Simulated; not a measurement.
# H_i (bond centre, by C) in SiC (F-43m), charge +1

One charge state (+1) of a hydrogen interstitial in SiC (F-43m), run in a cell of 54 host atoms with 1 H put in.

Main program and level: unnamed code; plane-wave PAW DFT, r2SCAN; relaxation and single points of a defect supercell at fixed charge in a uniform background.

### 1. The starting structure

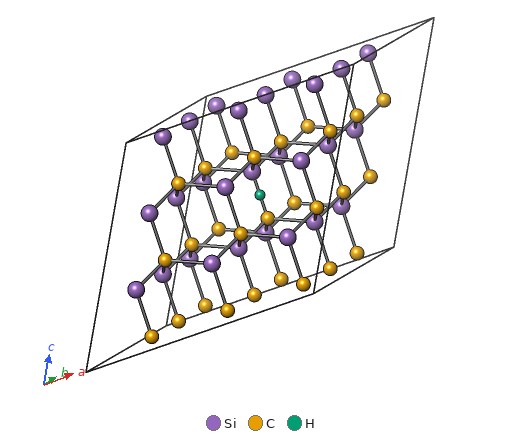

The cell as given, slightly off an axis (silicon purple, carbon orange, hydrogen teal).

The cell holds 55 atoms: 27 Si, 27 C and 1 H. Its edges and angles: a = 9.242 Å, b = 9.242 Å, c = 9.242 Å, α = 60.0°, β = 60.0°, γ = 60.0°. It derives from SiC (space group F-43m). Nearest the centre at fractional (0.375, 0.375, 0.542): H55 at 0.00 Å, Si29 at 0.94 Å, C28 at 0.94 Å, C30 at 2.37 Å, C24 at 2.37 Å, C12 at 2.37 Å, Si33 at 2.37 Å, Si45 at 2.37 Å. The cell carries charge +1.

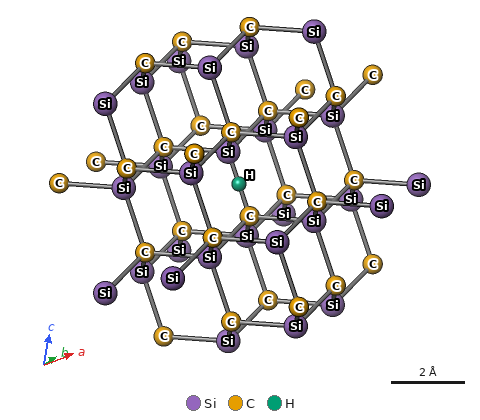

The atoms within 5 Å of the centre.

The host's dielectric constants go in as inputs: 7.06 for the electrons alone, 10.43 with the ions, computed on the host (DFPT, PBEsol, on the r2SCAN cell), and a cell off the functional's own equilibrium shifts the ionic part.

The cell's shortest repeat is 9.2 Å.

### 2. Relaxation, r2SCAN

Random displacements of about 0.05 Å break the site symmetry at the start, so that the relaxation can reach a distorted minimum if there is one. Forces are taken on a 2×2×2 shifted mesh. The cell holds 1 electron fewer than the neutral one, with a uniform background that keeps it neutral on the whole.

File qp1.relax/input.yaml:

```yaml
crystal:
  lattice:
    - [0.0, 6.53488873, 6.53488873]
    - [6.53488873, 0.0, 6.53488873]
    - [6.53488873, 6.53488873, 0.0]
  atoms:
    - { symbol: Si, position: [0.0, 0.0, 0.0] }
    - { symbol: C, position: [0.08333333, 0.08333333, 0.08333333] }
    - { symbol: Si, position: [0.0, 0.0, 0.33333333] }
    - { symbol: C, position: [0.08333333, 0.08333333, 0.41666667] }
    - { symbol: Si, position: [0.0, 0.0, 0.66666667] }
    - { symbol: C, position: [0.08333333, 0.08333333, 0.75] }
    - { symbol: Si, position: [0.0, 0.33333333, 0.0] }
    - { symbol: C, position: [0.08333333, 0.41666667, 0.08333333] }
    - { symbol: Si, position: [0.0, 0.33333333, 0.33333333] }
    - { symbol: C, position: [0.08333333, 0.41666667, 0.41666667] }
    - { symbol: Si, position: [0.0, 0.33333333, 0.66666667] }
    - { symbol: C, position: [0.08333333, 0.41666667, 0.75] }
    - { symbol: Si, position: [0.0, 0.66666667, 0.0] }
    - { symbol: C, position: [0.08333333, 0.75, 0.08333333] }
    - { symbol: Si, position: [0.0, 0.66666667, 0.33333333] }
    - { symbol: C, position: [0.08333333, 0.75, 0.41666667] }
    - { symbol: Si, position: [0.0, 0.66666667, 0.66666667] }
    - { symbol: C, position: [0.08333333, 0.75, 0.75] }
    - { symbol: Si, position: [0.33333333, 0.0, 0.0] }
    - { symbol: C, position: [0.41666667, 0.08333333, 0.08333333] }
    - { symbol: Si, position: [0.33333333, 0.0, 0.33333333] }
    - { symbol: C, position: [0.41666667, 0.08333333, 0.41666667] }
    - { symbol: Si, position: [0.33333333, 0.0, 0.66666667] }
    - { symbol: C, position: [0.41666667, 0.08333333, 0.75] }
    - { symbol: Si, position: [0.33333333, 0.33333333, 0.0] }
    - { symbol: C, position: [0.41666667, 0.41666667, 0.08333333] }
    - { symbol: Si, position: [0.33333333, 0.33333333, 0.33333333] }
    - { symbol: C, position: [0.41666667, 0.41666667, 0.41666667] }
    - { symbol: Si, position: [0.33333333, 0.33333333, 0.66666667] }
    - { symbol: C, position: [0.41666667, 0.41666667, 0.75] }
    - { symbol: Si, position: [0.33333333, 0.66666667, 0.0] }
    - { symbol: C, position: [0.41666667, 0.75, 0.08333333] }
    - { symbol: Si, position: [0.33333333, 0.66666667, 0.33333333] }
    - { symbol: C, position: [0.41666667, 0.75, 0.41666667] }
    - { symbol: Si, position: [0.33333333, 0.66666667, 0.66666667] }
    - { symbol: C, position: [0.41666667, 0.75, 0.75] }
    - { symbol: Si, position: [0.66666667, 0.0, 0.0] }
    - { symbol: C, position: [0.75, 0.08333333, 0.08333333] }
    - { symbol: Si, position: [0.66666667, 0.0, 0.33333333] }
    - { symbol: C, position: [0.75, 0.08333333, 0.41666667] }
    - { symbol: Si, position: [0.66666667, 0.0, 0.66666667] }
    - { symbol: C, position: [0.75, 0.08333333, 0.75] }
    - { symbol: Si, position: [0.66666667, 0.33333333, 0.0] }
    - { symbol: C, position: [0.75, 0.41666667, 0.08333333] }
    - { symbol: Si, position: [0.66666667, 0.33333333, 0.33333333] }
    - { symbol: C, position: [0.75, 0.41666667, 0.41666667] }
    - { symbol: Si, position: [0.66666667, 0.33333333, 0.66666667] }
    - { symbol: C, position: [0.75, 0.41666667, 0.75] }
    - { symbol: Si, position: [0.66666667, 0.66666667, 0.0] }
    - { symbol: C, position: [0.75, 0.75, 0.08333333] }
    - { symbol: Si, position: [0.66666667, 0.66666667, 0.33333333] }
    - { symbol: C, position: [0.75, 0.75, 0.41666667] }
    - { symbol: Si, position: [0.66666667, 0.66666667, 0.66666667] }
    - { symbol: C, position: [0.75, 0.75, 0.75] }
    - { symbol: H, position: [0.375, 0.375, 0.541667] }
  host:
    repeats: [3, 3, 3]
    atoms:
      - { symbol: Si, position: [0.0, 0.0, 0.0] }
      - { symbol: C, position: [0.25, 0.25, 0.25] }
total_charge: 1
basis:
  ecutwfc: 500
  xc_grid: 2
hamiltonian:
  xc: r2scan
  pseudopotentials: { kind: paw, paw: { folder: soft_1 } }
kpoints:
  mp_grid: { grid: [2, 2, 2], shift: [0.5, 0.5, 0.5] }
scf:
  occupations: { method: fixed }
  max_iter: 60
output:
  forces: true
  charged_corrections:
    epsilon: 7.06
    static_epsilon: 10.43
    defect_position: [0.375, 0.375, 0.541667]
relax:
  f_tol: 0.02
  max_steps: 80
  random_displacement: { amplitude: 0.05, seed: 2478 }
checkpoint:
  write: "../qp1.relax.run"
  compress: false
  write_wavefunctions: true
  write_every: 100000
```

On the command line:

```sh
> dft run input.yaml --threads 4 --pin off --max-ram 7536MiB --backend cpu --events-out ev --progress --plain --runs-dir out
```

Numbers of over 12 decimals in the logs are rounded to 6 here.

The log of the run:

```text
[... repeated set-up lines and file paths are left out, and long positions are rounded to six places ...]
Engine: dft, aarch64-unknown-linux-gnu
Pseudopotentials: kind: paw
Pseudopotential: Si, paw, valence charge 4, recommended cutoff 500 eV (meta_gga), soft_1/Si.paw
Pseudopotential: C, paw, valence charge 4, recommended cutoff 500 eV (meta_gga), soft_1/C.paw
Pseudopotential: H, paw, valence charge 1, recommended cutoff 500 eV (meta_gga), soft_1/H.paw
Functional definition: r2SCAN
  parameter k0 = 0.174
  parameter k1 = 0.065
  parameter a1 = 4.9479
  exchange = r2scan_x(k0 = k0, k1 = k1, a1 = a1)
  correlation = r2scan_c
Crystal: 55 atoms, lattice volume = 558.142 Å³
Basis set: ecut = 500 eV, 14163 PW (Γ), exchange–correlation on 144×144×144 points (8 copies of the dense FFT grid, shifted against one another)
Bands: 163, of which v1, the nominal top of the filled ones, is band 108 counted from 1 (107 counted from 0)
Symmetry: 1 space group operations
k-points: 4 of 8 (time reversal used)
Non-local potential: Si, projectors of the file, l = 0: 2, l = 1: 2, l = 2: 1
Non-local potential: C, projectors of the file, l = 0: 2, l = 1: 2, l = 2: 1
Non-local potential: H, projectors of the file, l = 0: 2, l = 1: 1
PAW form: soft (Blöchl's): semilocal exchange-correlation on the pseudo side does not see the compensation charge
PAW frozen core: Si, regenerated for the run's functional (the file was generated under x = pbe(κ = 0.804, μ = 0.219515), c = pbe(β = 0.066725))
PAW frozen core: C, regenerated for the run's functional (the file was generated under x = pbe(κ = 0.804, μ = 0.219515), c = pbe(β = 0.066725))
PAW one-centre angular grid: Si, 302 points (default); XC on 160 Gauss nodes
PAW one-centre angular grid: C, 302 points (default); XC on 219 of its mesh's 2255 points in the sphere
PAW one-centre angular grid: H, 302 points (default); XC on 160 Gauss nodes
Initial density: superposition of atomic densities (chi_scale 0.1, normalization cell, long waves kept (reshape's long-wave potential 0.01 eV rms))
Initial wavefunctions: pseudopotential atomic-orbital guess
Functional: x = r2scan, c = r2scan; τ floored in thin density (d = 2e-4 eV/Å³)
SCF iter   1: F=—  HF=-24114.323539 eV  |F-HF|=—  |Δ(HF+E_count)|=         —  Δρ=1.38e-1  dr2=1.30e2  dr2_τ=1.45e1  ethr=3.10e-3  ⟨swp⟩=5.0  Hψ=2272  notcnv=0  defer=208
preconditioner: auto → Resta (q_TF=auto, 2.329 Å⁻¹)  ε∞=3.8  [insulator: Δε(μ)=3.734 eV  Ē_g=13.738 eV  n_scr=112 (ndim 8)  ℏωp=23.1 eV  f_vac=0.000  ε∞_Penn≈3.8]
SCF iter   2: F=—  HF=-24081.414013 eV  |F-HF|=—  |Δ(HF+E_count)|=    3.29e1  Δρ=5.16e-2  dr2=1.37e1  dr2_τ=1.47e0  ethr=3.10e-3  ⟨swp⟩=3.8  Hψ=1475  notcnv=0  defer=200
SCF iter   3: F=—  HF=-24082.005634 eV  |F-HF|=—  |Δ(HF+E_count)|=   5.92e-1  Δρ=1.93e-2  dr2=1.35e0  dr2_τ=4.71e-2  ethr=3.10e-3  ⟨swp⟩=2.0  Hψ=903  notcnv=0  defer=208
SCF iter   4: F=—  HF=-24082.247751 eV  |F-HF|=—  |Δ(HF+E_count)|=   2.42e-1  Δρ=1.73e-3  dr2=1.06e-2  dr2_τ=1.50e-3  ethr=6.26e-4  ⟨swp⟩=2.0  Hψ=903  notcnv=0  defer=208
SCF iter   5: F=—  HF=-24082.250039 eV  |F-HF|=—  |Δ(HF+E_count)|=   2.29e-3  Δρ=4.10e-4  dr2=9.26e-4  dr2_τ=1.03e-4  ethr=4.90e-6  ⟨swp⟩=2.8  Hψ=902  notcnv=0  defer=212
SCF iter   6: F=—  HF=-24082.250018 eV  |F-HF|=—  |Δ(HF+E_count)|=   2.10e-5  Δρ=1.16e-4  dr2=8.17e-5  dr2_τ=1.03e-5  ethr=4.29e-7  ⟨swp⟩=2.0  Hψ=1084  notcnv=0  defer=212
SCF iter   7: F=-24082.250020 eV  HF=-24082.250019 eV  |F-HF|=2.43e-7  |Δ(HF+E_count)|=   1.34e-6  Δρ=2.80e-5  dr2=3.65e-6  dr2_τ=2.85e-7  ethr=4.63e-9  ⟨swp⟩=5.0  Hψ=2246  notcnv=0
SCF 1 converged in 7 iterations: F = -24082.250020 eV  dr2 = 3.65e-6
  greatest PAW one-centre occupation: 0.681 electrons in one spin orbital (limit 2), on the C atom at site 27 (counted from 0), in its partial waves of l = 0
relax step   1: F+E_penalty+E_count = -24082.25001971 eV  Δ(F+E_penalty+E_count) = +0.000e0 eV  max|allowed force component| = 1.645e1 eV/Å  Δτ_max = 0.0000 Å  (7 SCF iters, dr2 threshold 1.00e-5 eV, accepted)
[... the SCF cycles and remarks between the steps are left out from here to the last step ...]
relax step   2: F+E_penalty+E_count = -24087.12061333 eV  Δ(F+E_penalty+E_count) = -4.871e0 eV  max|allowed force component| = 8.160e0 eV/Å  Δτ_max = 0.1108 Å  (5 SCF iters, dr2 threshold 1.00e-4 eV, accepted)
relax step   3: F+E_penalty+E_count = -24089.61864614 eV  Δ(F+E_penalty+E_count) = -2.498e0 eV  max|allowed force component| = 3.391e0 eV/Å  Δτ_max = 0.1939 Å  (6 SCF iters, dr2 threshold 1.00e-4 eV, accepted)
relax step   4: F+E_penalty+E_count = -24090.09727094 eV  Δ(F+E_penalty+E_count) = -4.786e-1 eV  max|allowed force component| = 5.215e-1 eV/Å  Δτ_max = 0.2000 Å  (5 SCF iters, dr2 threshold 1.00e-4 eV, accepted)
relax step   5: F+E_penalty+E_count = -24090.20938828 eV  Δ(F+E_penalty+E_count) = -1.121e-1 eV  max|allowed force component| = 3.737e-1 eV/Å  Δτ_max = 0.2000 Å  (5 SCF iters, dr2 threshold 1.70e-5 eV, accepted)
relax step   6: F+E_penalty+E_count = -24090.27554258 eV  Δ(F+E_penalty+E_count) = -6.615e-2 eV  max|allowed force component| = 4.211e-1 eV/Å  Δτ_max = 0.1815 Å  (5 SCF iters, dr2 threshold 8.73e-6 eV, accepted)
relax step   7: F+E_penalty+E_count = -24090.35636130 eV  Δ(F+E_penalty+E_count) = -8.082e-2 eV  max|allowed force component| = 4.152e-1 eV/Å  Δτ_max = 0.2000 Å  (4 SCF iters, dr2 threshold 9.11e-5 eV, accepted)
relax step   8: F+E_penalty+E_count = -24090.37435901 eV  Δ(F+E_penalty+E_count) = -1.800e-2 eV  max|allowed force component| = 7.420e-1 eV/Å  Δτ_max = 0.2000 Å  (5 SCF iters, dr2 threshold 1.00e-4 eV, accepted)
relax step   9: F+E_penalty+E_count = -24090.42638369 eV  Δ(F+E_penalty+E_count) = -5.202e-2 eV  max|allowed force component| = 2.450e-1 eV/Å  Δτ_max = 0.1754 Å  (4 SCF iters, dr2 threshold 1.00e-4 eV, accepted)
relax step  10: F+E_penalty+E_count = -24090.42903540 eV  Δ(F+E_penalty+E_count) = -2.652e-3 eV  max|allowed force component| = 4.042e-2 eV/Å  Δτ_max = 0.0655 Å  (4 SCF iters, dr2 threshold 6.55e-6 eV, accepted)
SCF iter   1: F=—  HF=-24090.429526 eV  |F-HF|=—  |Δ(HF+E_count)|=         —  Δρ=5.33e-4  dr2=1.17e-3  dr2_τ=3.61e-4  ethr=6.08e-6  ⟨swp⟩=5.5  Hψ=1302  notcnv=0  defer=212
SCF iter   2: F=—  HF=-24090.429509 eV  |F-HF|=—  |Δ(HF+E_count)|=   1.66e-5  Δρ=2.89e-4  dr2=2.89e-4  dr2_τ=6.30e-6  ethr=5.43e-7  ⟨swp⟩=2.2  Hψ=1064  notcnv=0  defer=212
SCF iter   3: F=—  HF=-24090.429501 eV  |F-HF|=—  |Δ(HF+E_count)|=   8.09e-6  Δρ=3.83e-5  dr2=5.54e-6  dr2_τ=8.71e-7  ethr=1.34e-7  ⟨swp⟩=2.0  Hψ=883  notcnv=0  defer=208
SCF iter   4: F=—  HF=-24090.429283 eV  |F-HF|=—  |Δ(HF+E_count)|=   2.18e-4  Δρ=1.03e-5  dr2=4.45e-7  dr2_τ=5.71e-8  ethr=2.56e-9  ⟨swp⟩=2.0  Hψ=890  notcnv=0  defer=195
SCF iter   5: F=-24090.429283 eV  HF=-24090.429283 eV  |F-HF|=9.38e-9  |Δ(HF+E_count)|=   1.56e-7  Δρ=2.14e-6  dr2=1.95e-8  dr2_τ=2.20e-9  ethr=4.63e-11  ⟨swp⟩=5.0  Hψ=2259  notcnv=0
SCF 11 converged in 5 iterations: F = -24090.429283 eV  dr2 = 1.95e-8
relax step  11: F+E_penalty+E_count = -24090.42928338 eV  Δ(F+E_penalty+E_count) = -2.480e-4 eV  max|allowed force component| = 6.345e-3 eV/Å  Δτ_max = 0.0206 Å  (5 SCF iters, accepted)
NSCF: frozen V_eff on 4 k-points
the band table was solved once a step of the walk had ended and its energy, with any forces and stress, was formed, with the checks that follow a solve (3794 applications of the Hamiltonian). They found nothing against the state; [...]
iter 1 solved again at ethr=9.04e-12 eV; its pass at ethr=3.10e-3 eV (dr2=1.95e-8 eV) is discarded
SCF iter   1: F=—  HF=-24090.429283 eV  |F-HF|=—  |Δ(HF+E_count)|=         —  Δρ=2.14e-6  dr2=1.95e-8  dr2_τ=2.20e-9  ethr=9.04e-12  ⟨swp⟩=1.0  Hψ=1820  notcnv=0
SCF iter   2: F=-24090.429283 eV  HF=-24090.429283 eV  |F-HF|=5.29e-9  |Δ(HF+E_count)|=   7.66e-9  Δρ=1.25e-6  dr2=6.42e-9  dr2_τ=2.23e-10  ethr=9.04e-12  ⟨swp⟩=3.0  Hψ=1524  notcnv=0
SCF 12 converged in 2 iterations: F = -24090.429283 eV  dr2 = 6.42e-9
NSCF: frozen V_eff on 4 k-points
the band table was solved once a step of the walk had ended and its energy, with any forces and stress, was formed, with the checks that follow a solve (2429 applications of the Hamiltonian). They found nothing against the state; [...]
SCF converged after 2 iterations
Free energy (F): -24090.429283 eV
Harris-Foulkes:  -24090.429283 eV  (|F-HF|=5.29e-9)
Internal energy: -24090.429283 eV  (E = F + TS)
E sigma→0 (E₀):  -24090.429283 eV
Fermi energy:    9.296265 eV
--- Per-component energies (eV) ---
  E_band       = 685.561868
  E_kinetic    = 3614.546983
  E_local      = -2572.598239  (includes V_loc(G=0)·N_el)
  E_nonlocal   = 1184.720449
  E_hartree    = 872.860259
  E_xc         = -2739.025075
  E_vxc        = -3181.135663  (∫ρ·V_xc dr)
  E_paw        = -16737.947964  (= ΣΔE_a)
  E_vpaw       = -253.603381  (= ΣTr[D̂ρ^β])
  E_aug_tail   = 0.000313  (compensation charges beyond the density's cutoff)
  E_vtau       = 147.910872  (kinetic-family band-sum trace: ∫τ·v_τ [+ j·A + Jᵃ·Aᵃ] dr)
  E_ewald      = -7710.253419
  E_core_change = -2.732589  (= ΣΔE_core)
  E_smearing   = -0.000000  (= −TS)
  E_closure    = -0.000000  (closes the sum)
  E_deformation_potential = 18.133696  (in the stress; not in F)
  Σ components = -24090.429283   (vs F -24090.429283, Δ=0.00e0)
--- Forces (eV/Å), atoms counted from 1 ---
  atom   1  Si    -0.00083284    -0.00114047    -0.00102583
  atom   2  C      0.00020682    -0.00011880    -0.00037441
  [... 9 atoms left out ...]
  atom  12  C     -0.00093461    -0.00113397     0.00175191
  [... 11 atoms left out ...]
  atom  24  C     -0.00138572    -0.00642927     0.00174492
  [... 2 atoms left out ...]
  atom  27  Si     0.00274378     0.00089914    -0.00477086
  atom  28  C      0.00307353    -0.00217696     0.00323759
  atom  29  Si     0.00155855     0.00249728     0.00146381
  atom  30  C      0.00163866    -0.00181229    -0.00042419
  [... 2 atoms left out ...]
  atom  33  Si     0.00246012    -0.00119810    -0.00402985
  [... 11 atoms left out ...]
  atom  45  Si     0.00031596     0.00610652    -0.00039717
  [... 1 atom left out ...]
  atom  47  Si    -0.00086338    -0.00115811     0.00096399
  [... 7 atoms left out ...]
  atom  55  H     -0.00561051     0.00056921    -0.00254670
  max |Σ_I F_I| component: 7.58e-3 eV/Å
--- Charged-cell corrections in eV (Makov–Payne, q = +1.000 e, ε = 10.430) ---
  F (periodic)     = -24090.429283  (uncorrected; the corrections below are reported, never added to it)
  E_corr1          = +0.242156  (monopole, q²α_M/2εL)
  F Makov-Payne    = -24090.187127  (F + E_corr1; no measured alignment; for a localised charge, not one spread in a band: unchecked)
  no potential alignment in this run, which stands beside a crystal: run the host's input off dft write-host-input, and read the two finished runs by dft place-levels (neither reads a slab, a wire or a sheet, whose cell leaves a vacuum)
--- Band table (eV) ---
  k-point 0: bands = ["-6.8756", "-5.9155", "-5.3317", "-4.8722", [... 155 left out ...] "17.9025", "18.3147", "18.4076", "18.4146"]
  k-point 1: bands = ["-6.6492", "-6.0520", "-5.6944", "-5.3259", [... 155 left out ...] "18.0082", "18.0433", "18.0564", "18.2190"]
  [... further k-points left out ...]
--- Relaxed structure (11 steps of the walk, 11 accepted, 0 SCFs on fresh bases) ---
  F+E_penalty+E_count = -24090.42928338 eV   max|allowed force component| = 6.345e-3 eV/Å
  atoms:
    - { symbol: Si, position: [-0.001825, 0.002673, 0.000683] }
    - { symbol: C, position: [0.081854, 0.085159, 0.084582] }
    [... 9 atoms left out ...]
    - { symbol: C, position: [0.080941, 0.420183, 0.751413] }
    [... 11 atoms left out ...]
    - { symbol: C, position: [0.414368, 0.086810, 0.751739] }
    [... 2 atoms left out ...]
    - { symbol: Si, position: [0.324868, 0.336553, 0.323672] }
    - { symbol: C, position: [0.420581, 0.412013, 0.419577] }
    - { symbol: Si, position: [0.326344, 0.336447, 0.682276] }
    - { symbol: C, position: [0.416227, 0.420548, 0.752289] }
    [... 2 atoms left out ...]
    - { symbol: Si, position: [0.328264, 0.671526, 0.334278] }
    [... 11 atoms left out ...]
    - { symbol: Si, position: [0.675903, 0.335079, 0.329594] }
    [... 1 atom left out ...]
    - { symbol: Si, position: [0.666695, 0.335483, 0.667786] }
    [... 7 atoms left out ...]
    - { symbol: H, position: [0.435510, 0.269341, 0.477093] }
```

Elapsed: 3.3 min, on 4 threads of Arm Neoverse V2, shared host; peak memory 2.7 GiB.

Step by step:

```
step  energy less that of the first step (eV)  largest force component (eV/Å)
   1                                   0.0000                         16.4453
   2                                  -4.8706                          8.1601
   3                                  -7.3686                          3.3913
   4                                  -7.8473                          0.5215
   5                                  -7.9594                          0.3737
   6                                  -8.0255                          0.4211
   7                                  -8.1063                          0.4152
   8                                  -8.1243                          0.7420
   9                                  -8.1764                          0.2450
  10                                  -8.1790                          0.0404
  11                                  -8.1793                          0.0063
```

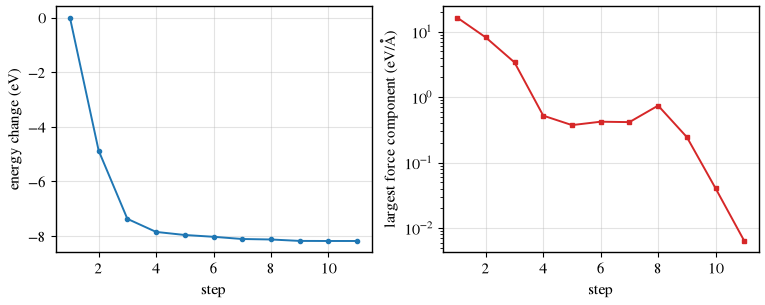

Energy and largest force along the relaxation.

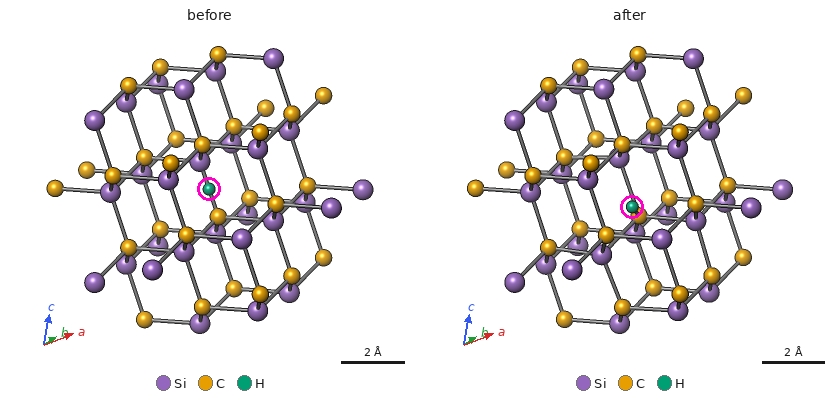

Before and after: the atoms that start within 5 Å of the centre. H55, which moves most, is ringed if it is among them.

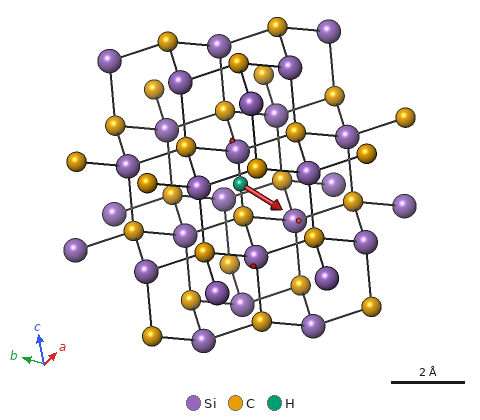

Displacements in the relaxation from the typed sites near the centre, exaggerated, the mean shift taken out; the longest in the cell stands for 1.15 Å.

The atoms that moved most (Å, from the sites as typed, ahead of the random displacement, the mean shift of all atoms taken out):

```
atom      dx      dy      dz  length
 H55  -1.114  -0.022  -0.296   1.153
Si29   0.121   0.061  -0.026   0.138
Si27  -0.044  -0.113  -0.035   0.126
Si45  -0.014   0.041   0.071   0.083
 C28  -0.013   0.050  -0.005   0.052
 C30   0.039   0.017   0.022   0.048
Si33   0.036  -0.022  -0.002   0.043
Si17   0.035  -0.001   0.004   0.035
```

The largest force component ends at 0.0063 eV/Å, within the tolerance of 0.02 eV/Å. The energy fell by 8.18 eV, counted from the randomly displaced start.

Neighbours of H55 at the end:

```
atom  distance (Å)
 C28         1.109
Si27         1.837
Si29         1.907
 C22         2.141
Si45         2.158
 C24         2.209
 C40         2.446
Si23         2.543
```

(Part 1 of 2 ends here.)

[Logs are printed without paths, hosts, clocks, repeated set-up lines and the standing remarks that a program may print on its own settings, such as how far it seeks lower states.]

[Hosts, paths, dates, database ids (printed as entryN), source tags and the programs' standing remarks are cut or masked in the printed files.]

[A defect's name tells the site on which it was built; relaxed atoms can leave that site.]

[For some hosts the program warned that the k-mesh of the response run may be too coarse for force constants and the static dielectric constant; such warnings are not shown here.]
